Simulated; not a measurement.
**C₂H₃NO: single points with varied inputs**

Aim: run C₂H₃NO under a spread of inputs, and see what each costs and gives.

Computed with an electronic-structure code, Gaussian basis. Level: the settings change from run to run.

## 1. The geometry

The geometry comes from an earlier relaxation with PBE0-D4 in a triple-zeta def2 set; it is a stationary point, not always the lowest conformer.

SMILES `COC#N`, 7 atoms, charge 0, spin multiplicity 1.

Atoms are counted from 1 here; the program's logs count them from 0.

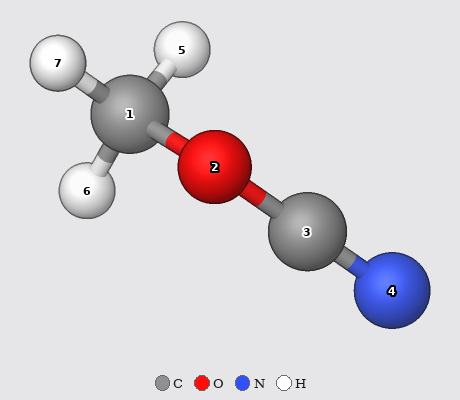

The structure; carbon grey, oxygen red, nitrogen blue, hydrogen white; atoms are numbered from 1 in the order of the file.

## 2. B3LYP5/6-31++G**

Options: unrestricted orbitals, a grid of angular degree 23, the search for lower states set to off.

Input file in.yaml:

```yaml
crystal:
  periodic: [false, false, false]
  atoms:
    - {symbol: C, position_ang: [-0.322150, 0.711221, -0.297597]}
    - {symbol: O, position_ang: [0.882508, -0.058184, -0.099035]}
    - {symbol: C, position_ang: [0.709591, -1.200598, 0.453919]}
    - {symbol: N, position_ang: [0.588564, -2.236098, 0.950430]}
    - {symbol: H, position_ang: [-1.004630, 0.165363, -0.949450]}
    - {symbol: H, position_ang: [-0.792261, 0.914475, 0.664867]}
    - {symbol: H, position_ang: [-0.000423, 1.635722, -0.768935]}
basis:
  gaussian: {orbitals: "6-31++G**", final_grid: {core_spheres: 8, valence_spheres: 7, degree: 23}}
magnetization: {spin_polarized: true, initial_magnetization: 0}
hamiltonian: {xc: {name: B3LYP5}}
scf: {lower_state_search: off}
output: {forces: true}
```

Started as:

```sh
$ dft run in.yaml --threads 2 --pin off --events-out ev --progress --plain --max-ram 4352MiB
```

Output:

```text
Functional definition: B3LYP5
  name "B3LYP5"
  cite "Stephens, Devlin, Chabalowski & Frisch, J. Phys. Chem. 98, 11623 (1994) doi:10.1021/j100096a001"
  cite "Becke, Phys. Rev. A 38, 3098 (1988) doi:10.1103/PhysRevA.38.3098"
  cite "Lee, Yang & Parr, Phys. Rev. B 37, 785 (1988) doi:10.1103/PhysRevB.37.785"
  cite "Vosko, Wilk & Nusair, Can. J. Phys. 58, 1200 (1980) doi:10.1139/p80-159"
  parameter a0 = 0.2
  parameter ax = 0.72
  parameter ac = 0.81
  exchange = (1 - a0 - ax)*slater_x + ax*b88_x + a0*exact_x
  correlation = (1 - ac)*vwn5_c + ac*lyp_c
these checks for a lower state are left out or cut short: stability, starts, cluster_reference, orbital_swaps, neighbouring_geometries, increment
850 factors; integrals over basis functions are off by at most 1.0e-3 eV
mean field evaluation 1: about -5648.2909 eV, gradient 4.2e1 eV
mean field evaluation 2: about -5637.9529 eV, gradient 6.2e1 eV
mean field evaluation 4: about -5655.4626 eV, gradient 3.3e0 eV
mean field evaluation 8: about -5655.6858 eV, gradient 5.9e-1 eV
mean field evaluation 16: about -5655.6874 eV, gradient 2.4e-5 eV
mean field -5655.68736520 eV, -207.8426771084 hartree, gradient 3.1e-6 eV, S^2 0.000000; 0 other end points of the search recorded, 0 dependent functions left out
the calculation of the forces begins
reference -5655.68762240 eV, -207.8426865605 hartree; 15, 15 occupied and 79, 79 virtual orbitals, 850 factors
Total energy: -5655.68762240 eV, -207.8426865605 hartree
Atom 0 at    -0.322150     0.711221    -0.297597 Å, force    -0.293120     0.255729    -0.080097 eV/Å
Atom 1 at     0.882508    -0.058184    -0.099035 Å, force     0.396739     0.405114    -0.240230 eV/Å
Atom 2 at     0.709591    -1.200598     0.453919 Å, force     0.127495     0.620467    -0.304743 eV/Å
Atom 3 at     0.588564    -2.236098     0.950430 Å, force    -0.146806    -1.358703     0.649898 eV/Å
Atom 4 at    -1.004630     0.165363    -0.949450 Å, force    -0.060781    -0.034977    -0.065177 eV/Å
Atom 5 at    -0.792261     0.914475     0.664867 Å, force    -0.041695     0.032373     0.079844 eV/Å
Atom 6 at    -0.000423     1.635722    -0.768935 Å, force     0.018169     0.079998    -0.039495 eV/Å
Dipole moment:    -0.331801     0.842445    -0.347322 e Å
Checks for a lower state left out: stability, starts, cluster_reference, orbital_swaps, neighbouring_geometries, increment
```

It took 0.65 s on 2 threads of INTEL XEON PLATINUM 8581C at 2.30GHz, shared host.

Largest force 1.513 eV/Å, dipole 4.66 D, ⟨S²⟩ 0.000.

## 3. B97M-V/def2-mTZVPP

Options: charge +1, multiplicity 2, restricted open-shell orbitals, density fitting with def2-universal-jkfit.

Edit in.yaml of step 2 so:

```diff
@@ -11,6 +11,5 @@
 basis:
-  gaussian: {orbitals: "6-31++G**", final_grid: {core_spheres: 8, valence_spheres: 7, degree: 23}}
-magnetization: {spin_polarized: true, initial_magnetization: 0}
-hamiltonian: {xc: {name: B3LYP5}}
-scf: {lower_state_search: off}
-output: {forces: true}
+  gaussian: {orbitals: def2-mTZVPP, fitting: {mean_field: def2-universal-jkfit}}
+total_charge: 1
+magnetization: {spin_polarized: false, initial_magnetization: 1}
+hamiltonian: {xc: {name: B97M-V}}
```

Launched as before.

Output:

```text
Functional definition: B97M-V
  name "B97M-V"
  cite "Mardirossian & Head-Gordon, J. Chem. Phys. 142, 074111 (2015) doi:10.1063/1.4907719"
  cite "Becke, J. Chem. Phys. 107, 8554 (1997) doi:10.1063/1.475007"
  cite "Vydrov & Van Voorhis, J. Chem. Phys. 133, 244103 (2010) doi:10.1063/1.3521275"
  # Of w^i u^j: cxij and so on, Table III.
  parameter cx00 = 1.000
  parameter cx01 = 1.308
  parameter cx02 = 1.901
  parameter cx10 = 0.416
  parameter cx11 = 3.070
  parameter css00 = 1.000
  parameter css02 = -1.855
  parameter css10 = -5.668
  parameter css32 = -20.497
  parameter css42 = -20.364
  parameter cos00 = 1.000
  parameter cos01 = 1.573
  parameter cos03 = -6.298
  parameter cos10 = 2.535
  parameter cos32 = -6.427
  parameter b = 6.0
  parameter c = 0.01
  gx(w, u) = cx00 + cx01*u + cx02*u^2 + (cx10 + cx11*u)*w
  gss(w, u) = css00 + css02*u^2 + css10*w + (css32*w^3 + css42*w^4)*u^2
  gos(w, u) = cos00 + cos01*u + cos03*u^3 + cos10*w + cos32*w^3*u^2
  exchange = spin_sum(e_x_unif_s*gx(b97_w, b97_u_x))
  correlation = spin_sum(e_c_pw_mod_same_spin*gss(b97_w, b97_u_same))
      + integral(e_c_pw_mod_opposite_spin*gos(b97_w_opposite, b97_u_opposite)) + vv10(b, c)
358 factors; integrals over basis functions are off by at most 8.7e-1 eV
mean field evaluation 1: about -5641.0184 eV, gradient 5.9e1 eV
mean field evaluation 2: about -5641.0263 eV, gradient 5.9e1 eV
mean field evaluation 4: about -5646.5562 eV, gradient 2.8e1 eV
mean field evaluation 8: about -5648.4331 eV, gradient 4.7e-1 eV
mean field evaluation 16: about -5648.4354 eV, gradient 1.0e-4 eV
mean field evaluation 32: about -5638.8458 eV, gradient 6.5e1 eV
mean field -5648.43543758 eV, -207.5761736839 hartree, gradient 2.9e-5 eV, S^2 0.750000; 4 other end points of the search recorded, 0 dependent functions left out
reference -5648.43547701 eV, -207.5761751330 hartree; 15, 14 occupied and 86, 87 virtual orbitals, 358 factors
Total energy: -5648.43547701 eV, -207.5761751330 hartree
```

Run time: 3.3 s. Hardware: 2 threads of INTEL XEON PLATINUM 8581C at 2.30GHz, shared host.

## 4. wB97X-V/aug-pcseg-2

This run has high accuracy, the search for lower states set to light.

Edit in.yaml of step 3 so:

```diff
@@ -11,5 +11,6 @@
 basis:
-  gaussian: {orbitals: def2-mTZVPP, fitting: {mean_field: def2-universal-jkfit}}
-total_charge: 1
-magnetization: {spin_polarized: false, initial_magnetization: 1}
-hamiltonian: {xc: {name: B97M-V}}
+  gaussian: {orbitals: aug-pcseg-2}
+hamiltonian: {xc: {name: wB97X-V}}
+accuracy: high
+scf: {lower_state_search: light}
+output: {forces: true}
```

Launched as before.

Output:

```text
Functional definition: wB97X-V
  name "wB97X-V"
  cite "Mardirossian & Head-Gordon, Phys. Chem. Chem. Phys. 16, 9904 (2014) doi:10.1039/C3CP54374A"
  cite "Becke, J. Chem. Phys. 107, 8554 (1997) doi:10.1063/1.475007"
  cite "Vydrov & Van Voorhis, J. Chem. Phys. 133, 244103 (2010) doi:10.1063/1.3521275"
  parameter omega = 0.3/bohr
  parameter cx = 0.167
  parameter cx1 = 0.603
  parameter cx2 = 1.194
  parameter css0 = 0.556
  parameter css1 = -0.257
  parameter cos0 = 1.219
  parameter cos1 = -1.850
  parameter b = 6.0
  parameter c = 0.01
  exchange = spin_sum(e_x_unif_sr(omega)*poly(b97_u_x, 1 - cx, cx1, cx2)) + cx*exact_x_sr(omega) + exact_x_lr(omega)
  correlation = spin_sum(e_c_pw_same_spin*poly(b97_u_same, css0, css1))
      + integral(e_c_pw_opposite_spin*poly(b97_u_opposite, cos0, cos1)) + vv10(b, c)
3793 factors; integrals over basis functions are off by at most 3.3e-9 eV
643 factors; integrals over basis functions are off by at most 1.3e-9 eV
mean field evaluation 1: about -5654.4120 eV, gradient 4.8e1 eV
mean field evaluation 2: about -5653.0650 eV, gradient 5.5e1 eV
mean field evaluation 4: about -5658.7491 eV, gradient 2.9e0 eV
mean field evaluation 8: about -5658.7722 eV, gradient 5.8e-2 eV
mean field evaluation 16: about -5658.7723 eV, gradient 2.0e-5 eV
mean field -5658.77225385 eV, -207.9560446754 hartree, gradient 4.0e-8 eV, S^2 0.000000; 0 other end points of the search recorded, 0 dependent functions left out
the calculation of the forces begins
reference -5658.77225355 eV, -207.9560446643 hartree; 15, 15 occupied and 238, 238 virtual orbitals, 3793 factors
Total energy: -5658.77225355 eV, -207.9560446643 hartree
Atom 0 at    -0.322150     0.711221    -0.297597 Å, force    -0.167302     0.127991    -0.037378 eV/Å
Atom 1 at     0.882508    -0.058184    -0.099035 Å, force     0.208402     0.274957    -0.155041 eV/Å
Atom 2 at     0.709591    -1.200598     0.453919 Å, force    -0.039060    -0.517537     0.245336 eV/Å
Atom 3 at     0.588564    -2.236098     0.950430 Å, force    -0.004728     0.125421    -0.057595 eV/Å
Atom 4 at    -1.004630     0.165363    -0.949450 Å, force     0.004793    -0.008028    -0.001761 eV/Å
Atom 5 at    -0.792261     0.914475     0.664867 Å, force     0.005833    -0.004334     0.006082 eV/Å
Atom 6 at    -0.000423     1.635722    -0.768935 Å, force    -0.007937     0.001529     0.000356 eV/Å
Dipole moment:    -0.305876     0.844796    -0.351825 e Å
```

Run time: 29 s. Hardware: 2 threads of INTEL XEON PLATINUM 8581C at 2.30GHz, shared host; peak memory 2.1 GiB.

Largest force 0.574 eV/Å, dipole 4.63 D.

## 5. B3LYP5/def2-TZVP

Options: high accuracy.

Edit in.yaml of step 4 so:

```diff
@@ -11,6 +11,5 @@
 basis:
-  gaussian: {orbitals: aug-pcseg-2}
-hamiltonian: {xc: {name: wB97X-V}}
+  gaussian: {orbitals: def2-TZVP}
+hamiltonian: {xc: {name: B3LYP5}}
 accuracy: high
-scf: {lower_state_search: light}
 output: {forces: true}
```

Same command.

Output:

```text
Functional definition: B3LYP5
  name "B3LYP5"
  cite "Stephens, Devlin, Chabalowski & Frisch, J. Phys. Chem. 98, 11623 (1994) doi:10.1021/j100096a001"
  cite "Becke, Phys. Rev. A 38, 3098 (1988) doi:10.1103/PhysRevA.38.3098"
  cite "Lee, Yang & Parr, Phys. Rev. B 37, 785 (1988) doi:10.1103/PhysRevB.37.785"
  cite "Vosko, Wilk & Nusair, Can. J. Phys. 58, 1200 (1980) doi:10.1139/p80-159"
  parameter a0 = 0.2
  parameter ax = 0.72
  parameter ac = 0.81
  exchange = (1 - a0 - ax)*slater_x + ax*b88_x + a0*exact_x
  correlation = (1 - ac)*vwn5_c + ac*lyp_c
2495 factors; integrals over basis functions are off by at most 3.9e-9 eV
mean field evaluation 1: about -5650.7757 eV, gradient 6.0e1 eV
mean field evaluation 2: about -5639.4714 eV, gradient 9.1e1 eV
mean field evaluation 4: about -5657.7241 eV, gradient 5.1e0 eV
mean field evaluation 8: about -5657.7671 eV, gradient 4.4e-1 eV
mean field evaluation 16: about -5657.7674 eV, gradient 1.5e-5 eV
mean field -5657.76744681 eV, -207.9191186978 hartree, gradient 5.3e-8 eV, S^2 0.000000; 0 other end points of the search recorded, 0 dependent functions left out
the calculation of the forces begins
reference -5657.76748320 eV, -207.9191200350 hartree; 15, 15 occupied and 127, 127 virtual orbitals, 2495 factors
Total energy: -5657.76748320 eV, -207.9191200350 hartree
Atom 0 at    -0.322150     0.711221    -0.297597 Å, force    -0.286712     0.273781    -0.089324 eV/Å
Atom 1 at     0.882508    -0.058184    -0.099035 Å, force     0.258059     0.050076    -0.057206 eV/Å
Atom 2 at     0.709591    -1.200598     0.453919 Å, force     0.052110    -0.207672     0.089527 eV/Å
Atom 3 at     0.588564    -2.236098     0.950430 Å, force    -0.011973    -0.124387     0.059297 eV/Å
Atom 4 at    -1.004630     0.165363    -0.949450 Å, force     0.006418     0.017553     0.010369 eV/Å
Atom 5 at    -0.792261     0.914475     0.664867 Å, force     0.002291     0.003015    -0.021079 eV/Å
Atom 6 at    -0.000423     1.635722    -0.768935 Å, force    -0.020193    -0.012366     0.008416 eV/Å
Dipole moment:    -0.304560     0.837082    -0.348418 e Å
```

Run time: 4.3 s. Hardware: 2 threads of INTEL XEON PLATINUM 8581C at 2.30GHz, shared host; peak memory 0.5 GiB.

Largest force 0.406 eV/Å, dipole 4.59 D.

## 6. PBEsol/pcseg-2

Set apart from the defaults: charge -1, multiplicity 2, atoms shaken by 0.03 Å, D3(BJ) dispersion, the search for lower states set to full.

Input file in.yaml:

```yaml
crystal:
  periodic: [false, false, false]
  atoms:
    - {symbol: C, position_ang: [-0.302602, 0.706131, -0.250394]}
    - {symbol: O, position_ang: [0.829797, -0.074857, -0.105002]}
    - {symbol: C, position_ang: [0.686117, -1.203619, 0.444311]}
    - {symbol: N, position_ang: [0.598442, -2.275800, 0.935911]}
    - {symbol: H, position_ang: [-0.992451, 0.224323, -0.953191]}
    - {symbol: H, position_ang: [-0.775813, 0.951633, 0.696302]}
    - {symbol: H, position_ang: [0.036368, 1.559477, -0.815029]}
basis:
  gaussian: {orbitals: pcseg-2}
total_charge: -1
magnetization: {spin_polarized: true, initial_magnetization: 1}
hamiltonian: {xc: {name: PBEsol}, dispersion: d3bj}
scf: {lower_state_search: full}
output: {forces: true}
```

The command is unchanged.

Output:

```text
Functional definition: PBEsol
  name "PBEsol"
  cite "Perdew et al., Phys. Rev. Lett. 100, 136406 (2008) doi:10.1103/PhysRevLett.100.136406"
  cite "Perdew, Burke & Ernzerhof, Phys. Rev. Lett. 77, 3865 (1996) doi:10.1103/PhysRevLett.77.3865"
  parent pbesol
  exchange = pbesol_x
  correlation = pbesol_c
782 factors; their error is unknown
mean field evaluation 1: about -5623.3800 eV, gradient 4.4e1 eV
mean field evaluation 2: about -5573.2926 eV, gradient 1.1e2 eV
mean field evaluation 4: about -5630.8340 eV, gradient 1.0e1 eV
mean field evaluation 8: about -5631.2818 eV, gradient 2.3e-1 eV
mean field evaluation 16: about -5631.2305 eV, gradient 4.7e-3 eV
mean field evaluation 32: about -5630.6386 eV, gradient 1.9e0 eV
mean field evaluation 64: about -5628.7735 eV, gradient 2.6e1 eV
mean field evaluation 96: about -5631.2305 eV, gradient 4.5e-2 eV
mean field evaluation 128: about -5631.2305 eV, gradient 3.1e-5 eV
mean field -5631.23048023 eV, -206.9439031635 hartree, gradient 3.2e-5 eV, S^2 0.750580; 9 other end points of the search recorded, 0 dependent functions left out
the calculation of the forces begins
reference -5631.23051993 eV, -206.9439046222 hartree; 16, 15 occupied and 146, 147 virtual orbitals, 782 factors
Total energy: -5631.26465673 eV, -206.9451591267 hartree
Atom 0 at    -0.302602     0.706131    -0.250394 Å, force    -1.319238     0.712120    -1.152243 eV/Å
Atom 1 at     0.829797    -0.074857    -0.105002 Å, force     2.329128    -0.521090     0.021773 eV/Å
Atom 2 at     0.686117    -1.203619     0.444311 Å, force    -1.155633    -1.538582     0.922061 eV/Å
Atom 3 at     0.598442    -2.275800     0.935911 Å, force     0.675748     0.349066    -0.271791 eV/Å
Atom 4 at    -0.992451     0.224323    -0.953191 Å, force    -0.581015    -0.455137    -0.021916 eV/Å
Atom 5 at    -0.775813     0.951633     0.696302 Å, force    -0.244949     0.202729     0.652504 eV/Å
Atom 6 at     0.036368     1.559477    -0.815029 Å, force     0.295960     1.250893    -0.150388 eV/Å
Dipole moment:     0.469826    -0.281270     0.111477 e Å
```

It took 5.5 s on 2 threads of INTEL XEON PLATINUM 8581C at 2.30GHz, shared host.

Largest force 2.387 eV/Å, ⟨S²⟩ 0.751.

[end of part 1 of 2]

Hardware for the timed runs behind this: 2 threads of Intel Xeon Platinum 8581C. The machines were shared with other jobs. The program was a development build.
